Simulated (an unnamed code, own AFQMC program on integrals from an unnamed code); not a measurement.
# The palladium atom (singlet): quantum Monte Carlo beside coupled cluster, def2-SVP, part 2 of 2

unnamed code, Gaussian basis, and an in-house AFQMC program on its integrals; all values are calculated; def2-SVP, frozen cores.

### Step 10. B3LYP (unrestricted)

in.yaml reads:

```yaml
crystal:
  periodic: [false, false, false]
  atoms:
    - {symbol: Pd, position_ang: [0.000000, 0.000000, 0.000000]}
basis:
  gaussian: {orbitals: def2-SVP}
magnetization: {spin_polarized: true, initial_magnetization: 0}
hamiltonian: {xc: {name: B3LYP}}
```

Started as:

```
$ dft run in.yaml --threads 2 --pin off --events-out ev --progress --plain --max-ram 11520MiB --backend cpu
```

The program printed, cut to the lines that bear on the results:

```text
Functional definition: B3LYP
  name "B3LYP"
  cite "Stephens, Devlin, Chabalowski & Frisch, J. Phys. Chem. 98, 11623 (1994) doi:10.1021/j100096a001"
  cite "Becke, Phys. Rev. A 38, 3098 (1988) doi:10.1103/PhysRevA.38.3098"
  cite "Lee, Yang & Parr, Phys. Rev. B 37, 785 (1988) doi:10.1103/PhysRevB.37.785"
  cite "Vosko, Wilk & Nusair, Can. J. Phys. 58, 1200 (1980) doi:10.1139/p80-159"
[...]
226 factors; integrals over basis functions are off by at most 7.3e-5 eV
[...]
mean field -3479.88579581 eV, -127.8834442445 hartree, gradient 4.3e-6 eV, S^2 0.000000; 4 other end points of the search recorded, 0 dependent functions left out
reference -3479.88592603 eV, -127.8834490302 hartree; 9, 9 occupied and 22, 22 virtual orbitals, 226 factors
Total energy: -3479.88592603 eV, -127.8834490302 hartree
```

Wall time 0.84 s (2 threads of AMD EPYC 7R13 (Zen 3), shared host); peak memory 1.5 GiB.

From the report: ⟨S²⟩ of the determinant 0.000 (pure singlet: 0.00).

### Step 11. wB97M-V (unrestricted)

in.yaml, as its differences from that of step 10:

```diff
@@ -7,2 +7,3 @@
 magnetization: {spin_polarized: true, initial_magnetization: 0}
-hamiltonian: {xc: {name: B3LYP}}
+hamiltonian: {xc: {name: wB97M-V}}
+output: {orbitals: {seedname: orbitals}}
```

The command is unchanged.

The program printed, cut to the lines that bear on the results:

```text
Functional definition: wB97M-V
  name "wB97M-V"
  cite "Mardirossian & Head-Gordon, J. Chem. Phys. 144, 214110 (2016) doi:10.1063/1.4952647"
  cite "Becke, J. Chem. Phys. 107, 8554 (1997) doi:10.1063/1.475007"
  cite "Vydrov & Van Voorhis, J. Chem. Phys. 133, 244103 (2010) doi:10.1063/1.3521275"
  # Of w^i u^j: cxij and so on, Table III.
[...]
  gx(w, u) = 1 - cx + cx01*u + cx10*w
  gss(w, u) = css00 + css04*u^4 + css10*w + css20*w^2 + css43*w^4*u^3
  gos(w, u) = cos00 + cos10*w + (cos20 + cos21*u)*w^2 + (cos60 + cos61*u)*w^6
[...]
      + integral(e_c_pw_mod_opposite_spin*gos(b97_w_opposite, b97_u_opposite)) + vv10(b, c)
226 factors; integrals over basis functions are off by at most 7.3e-5 eV
69 factors; integrals over basis functions are off by at most 2.4e-5 eV
[...]
mean field -3476.63666903 eV, -127.7640410379 hartree, gradient 5.7e-6 eV, S^2 0.000000; 4 other end points of the search recorded, 0 dependent functions left out
reference -3476.63668777 eV, -127.7640417265 hartree; 9, 9 occupied and 22, 22 virtual orbitals, 226 factors
Total energy: -3476.63668777 eV, -127.7640417265 hartree
```

It took 1.5 s on 2 threads of AMD EPYC 7R13 (Zen 3), shared host; peak memory 1.5 GiB.

From the report: ⟨S²⟩ of the determinant 0.000 (pure singlet: 0.00).

### Step 12. B2PLYP (unrestricted)

in.yaml, as its differences from that of step 11:

```diff
@@ -7,3 +7,3 @@
 magnetization: {spin_polarized: true, initial_magnetization: 0}
-hamiltonian: {xc: {name: wB97M-V}}
-output: {orbitals: {seedname: orbitals}}
+hamiltonian: {xc: {name: B2PLYP}}
+correlation: {electrons: outside_noble_gas}
```

Launched as before.

The program printed, cut to the lines that bear on the results:

```text
Functional definition: B2PLYP
  name "B2PLYP"
  cite "Grimme, J. Chem. Phys. 124, 034108 (2006) doi:10.1063/1.2148954"
  cite "Becke, Phys. Rev. A 38, 3098 (1988) doi:10.1103/PhysRevA.38.3098"
  cite "Lee, Yang & Parr, Phys. Rev. B 37, 785 (1988) doi:10.1103/PhysRevB.37.785"
[...]
226 factors; integrals over basis functions are off by at most 7.3e-5 eV
[...]
mean field -3470.78348998 eV, -127.5489406754 hartree, gradient 3.9e-6 eV, S^2 0.000000; 6 other end points of the search recorded, 0 dependent functions left out
4 core orbitals not correlated: weight in the atoms' cores, before any rotation towards them, 1.000 or more for the frozen orbitals, at most 0.000 for the correlated occupied ones
reference -3470.78357622 eV, -127.5489438445 hartree; 5, 5 occupied and 22, 22 virtual orbitals, 226 factors
second order -7.18218640 eV of doubles, -0.00000000 eV of singles
Total energy: -3472.72276655 eV, -127.6202077745 hartree
```

Run time: 1.7 s. Hardware: 2 threads of AMD EPYC 7R13 (Zen 3), shared host; peak memory 1.5 GiB.

From the report: ⟨S²⟩ of the determinant 0.000 (pure singlet: 0.00).

### Step 13. Phaseless AFQMC, CISD trial on RHF

It reads the integrals that the CCSD(T) run on this determinant wrote.

Started as:

```
$ afqmc ham --method phaseless --trial cisd --walkers 4000 --populations 20 --least-time 60 --time-step 0.005 --steps-per-block 50 --equilibration-blocks 80 --max-blocks 4000 --target-error 0.00019 --factor-cut 1e-05 --seed 7795 --release-times 0.24,0.51,0.99,1.62,2.4 --release-step 0.03 --release-every 3 --taylor-order 6
```

The program printed:

```text
orbitals 27  electrons 5 5  factors 208 of 226
reference energy -127.00035120 Eh
CCSD correlation -0.21215546 Eh in 9 cycles, weight of the determinant in the CISD state 0.9422
energy of the start -127.212509 Eh
 block  time / (1/Eh)  mean weight  energy / Eh
     1     0.250  0.9997  -127.212057
     2     0.500  1.0002  -127.214524
     3     0.750  1.0000  -127.216234
     4     1.000  0.9998  -127.217141
     5     1.250  1.0001  -127.218521
     6     1.500  1.0000  -127.218535
     7     1.750  1.0002  -127.218679
     8     2.000  1.0003  -127.219058
     9     2.250  1.0000  -127.219321
    10     2.500  0.9999  -127.220171
    13     3.250  1.0000  -127.220072
    17     4.250  0.9997  -127.219873
    21     5.250  1.0000  -127.219868
    25     6.250  1.0001  -127.219478
    29     7.250  0.9998  -127.219925
    33     8.250  1.0000  -127.219881
    37     9.250  1.0001  -127.220485
    41    10.250  1.0000  -127.219726
    45    11.250  0.9996  -127.219941
    49    12.250  1.0000  -127.220472
    53    13.250  1.0002  -127.219168
    57    14.250  0.9999  -127.220778
    61    15.250  1.0000  -127.219760
    65    16.250  0.9998  -127.219898
    69    17.250  0.9999  -127.219823
    73    18.250  1.0000  -127.220152
    77    19.250  0.9999  -127.221937
    81    20.250  0.9999  -127.220748
    85    21.250  1.0001  -127.219807
    89    22.250  0.9999  -127.221378
    93    23.250  1.0001  -127.219155
    97    24.250  1.0000  -127.219651
   101    25.250  0.9998  -127.219957
   105    26.250  1.0001  -127.221458
   109    27.250  0.9999  -127.222327
   113    28.250  1.0000  -127.220949
   117    29.250  0.9994  -127.219698
   121    30.250  1.0000  -127.219747
   125    31.250  1.0002  -127.220978
   129    32.250  0.9996  -127.221077
   133    33.250  0.9996  -127.220874
   137    34.250  1.0003  -127.221130
   141    35.250  1.0001  -127.220454
   145    36.250  1.0003  -127.221463
   149    37.250  0.9999  -127.221194
   153    38.250  1.0000  -127.220449
   157    39.250  0.9998  -127.220360
   161    40.250  1.0000  -127.219658
   165    41.250  0.9993  -127.220952
   169    42.250  0.9999  -127.220270
error from the spread of 20 populations
released: time / (1/Eh)  energy / Eh  error  mean overlap
  0.24  -127.221379  0.000161  0.9986
  0.51  -127.221591  0.000162  0.9965
  0.99  -127.221759  0.000241  0.9946
  1.62  -127.221235  0.000257  1.0025
  2.40  -127.222100  0.000453  1.0015
energy -127.220761 +/- 0.000124 Eh
```

Energy -3461.8533 ± 0.0034 eV. Caveats: constraint bias not in the error.

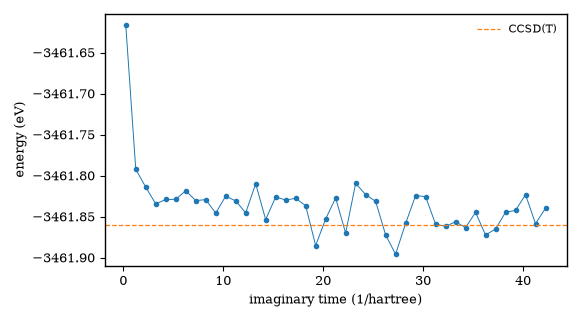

Block energies along the walk.

### Step 14. Phaseless AFQMC, single-determinant trial on RHF

It reads the integrals that the CCSD(T) run on this determinant wrote.

Started as:

```
$ afqmc ham --method phaseless --trial hf --walkers 4000 --populations 20 --least-time 40 --time-step 0.005 --steps-per-block 20 --equilibration-blocks 320 --max-blocks 4000 --target-error 0.0009500000000000001 --factor-cut 1e-05 --seed 3051 --taylor-order 6
```

The program printed:

```text
orbitals 27  electrons 5 5  factors 208 of 226
reference energy -127.00035120 Eh
CCSD correlation -0.21215546 Eh in 9 cycles, weight of the determinant in the CISD state 0.9422
energy of the start -127.000351 Eh
 block  time / (1/Eh)  mean weight  energy / Eh
     1     0.100  1.0013  -127.081518
     2     0.200  1.0021  -127.127389
     3     0.300  1.0017  -127.152545
     4     0.400  1.0015  -127.172224
     5     0.500  1.0017  -127.186147
     6     0.600  1.0012  -127.191367
     7     0.700  1.0006  -127.196531
     8     0.800  1.0005  -127.200640
     9     0.900  1.0003  -127.205560
    10     1.000  1.0004  -127.207736
    11     1.100  1.0001  -127.206799
    21     2.100  1.0003  -127.214111
    31     3.100  1.0001  -127.221908
    41     4.100  1.0001  -127.220191
    51     5.100  1.0000  -127.225729
    61     6.100  1.0001  -127.219977
    71     7.100  0.9997  -127.221683
    81     8.100  1.0000  -127.223293
    91     9.100  1.0005  -127.220447
   101    10.100  1.0001  -127.223585
   111    11.100  1.0000  -127.225337
   121    12.100  0.9999  -127.223122
   131    13.100  0.9999  -127.229013
   141    14.100  0.9997  -127.223446
   151    15.100  1.0001  -127.232756
   161    16.100  1.0001  -127.231956
   171    17.100  0.9999  -127.227673
   181    18.100  1.0000  -127.223890
   191    19.100  1.0005  -127.232108
   201    20.100  1.0002  -127.232169
   211    21.100  0.9997  -127.235601
   221    22.100  0.9997  -127.231248
   231    23.100  1.0002  -127.232601
   241    24.100  1.0002  -127.236337
   251    25.100  0.9996  -127.226819
   261    26.100  1.0003  -127.228664
   271    27.100  1.0001  -127.230049
   281    28.100  1.0000  -127.233549
   291    29.100  1.0003  -127.234618
   301    30.100  0.9995  -127.234855
   311    31.100  0.9997  -127.231365
   321    32.100  0.9994  -127.227392
   331    33.100  0.9997  -127.230389
   341    34.100  1.0004  -127.228303
   351    35.100  1.0001  -127.225382
   361    36.100  1.0003  -127.236682
   371    37.100  1.0002  -127.226181
   381    38.100  1.0004  -127.230540
   391    39.100  1.0003  -127.227511
error from the spread of 20 populations
energy -127.229402 +/- 0.000788 Eh
```

Energy -3462.0884 ± 0.0215 eV. Caveats: constraint bias not in the error.

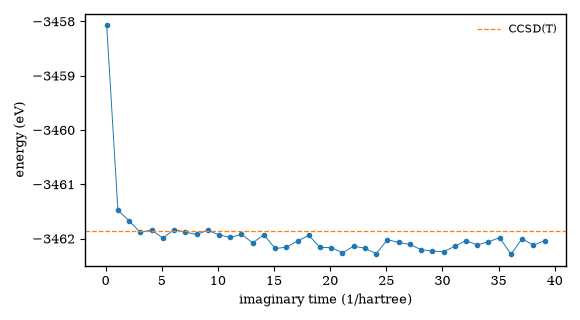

Block energies along the walk.

### Step 15. UHF

in.yaml, as its differences from that of step 12:

```diff
@@ -7,3 +7,3 @@
 magnetization: {spin_polarized: true, initial_magnetization: 0}
-hamiltonian: {xc: {name: B2PLYP}}
-correlation: {electrons: outside_noble_gas}
+hamiltonian: {xc: hf}
+output: {orbitals: {seedname: orbitals}}
```

Started as:

```
$ dft run in.yaml --threads 2 --pin off --events-out ev --progress --plain --max-ram 34560MiB --backend cuda --devices 0, --max-vram 37GiB
```

The program printed, cut to the lines that bear on the results:

```text
Functional definition: HF
  name "HF"
  cite "Fock, Z. Phys. 61, 126 (1930) doi:10.1007/BF01340294"
  parent pbe
[...]
226 factors; integrals over basis functions are off by at most 7.3e-5 eV
[...]
mean field -3455.85560992 eV, -127.0003512016 hartree, gradient 1.1e-5 eV, S^2 0.000000; 3 other end points of the search recorded, 0 dependent functions left out
reference -3455.85560992 eV, -127.0003512016 hartree; 9, 9 occupied and 22, 22 virtual orbitals, 226 factors
Total energy: -3455.85560992 eV, -127.0003512016 hartree
```

It took 1.5 s on 1 × NVIDIA H100 80GB HBM3 with 2 threads of AMD EPYC 7R13 (Zen 3), shared host; peak host memory 1.5 GiB.

From the report: ⟨S²⟩ of the determinant 0.000 (pure singlet: 0.00).

### Step 16. All levels side by side

On the RHF determinant, counted from CCSDTQ (a yardstick, not exact):

| level | energy (eV) | from CCSDTQ (kJ/mol) | statistical error (kJ/mol) |
| --- | --- | --- | --- |
| HF | -3455.8556 | +577.7 |  |
| MP2 | -3461.9243 | -7.8 |  |
| CCSD | -3461.6287 | +20.7 |  |
| CCSD(T) | -3461.8597 | -1.6 |  |
| CCSDT(Q) | -3461.8329 | +1.0 |  |
| CCSDTQ | -3461.8432 | 0.0 |  |
| Phaseless AFQMC, CISD trial, step 0.005, 4000 walkers | -3461.8533 | -1.0 | 0.3 |
| Phaseless AFQMC, single-determinant trial, step 0.005, 4000 walkers | -3462.0884 | -23.7 | 2.1 |

The functionals' totals stand on their own zeros and serve differences with other points: PBE -3478.914 eV; r2SCAN -3479.368 eV; PBE0 -3478.299 eV; B3LYP -3479.886 eV; wB97M-V -3476.637 eV; B2PLYP -3472.723 eV.

### Step 17. Outcome

What follows sums up all 2 parts.

| quantity | value |
| --- | --- |
| CCSD(T) on RHF from CCSDTQ | -1.6 kJ/mol |
| Phaseless AFQMC, CISD trial on RHF from CCSDTQ | -1.0 ± 0.3 kJ/mol |
| Phaseless AFQMC, single-determinant trial on RHF from CCSDTQ | -23.7 ± 2.1 kJ/mol |

In words: On RHF the phaseless walk with the CISD trial lies -1.0 kJ/mol from CCSDTQ, within three error bars. A single-determinant trial moves the result by -22.7 kJ/mol. Error bars are statistical and leave out the constraint, the time step and what remains of the start. Pd carries a core potential, and spin-orbit coupling is left out.
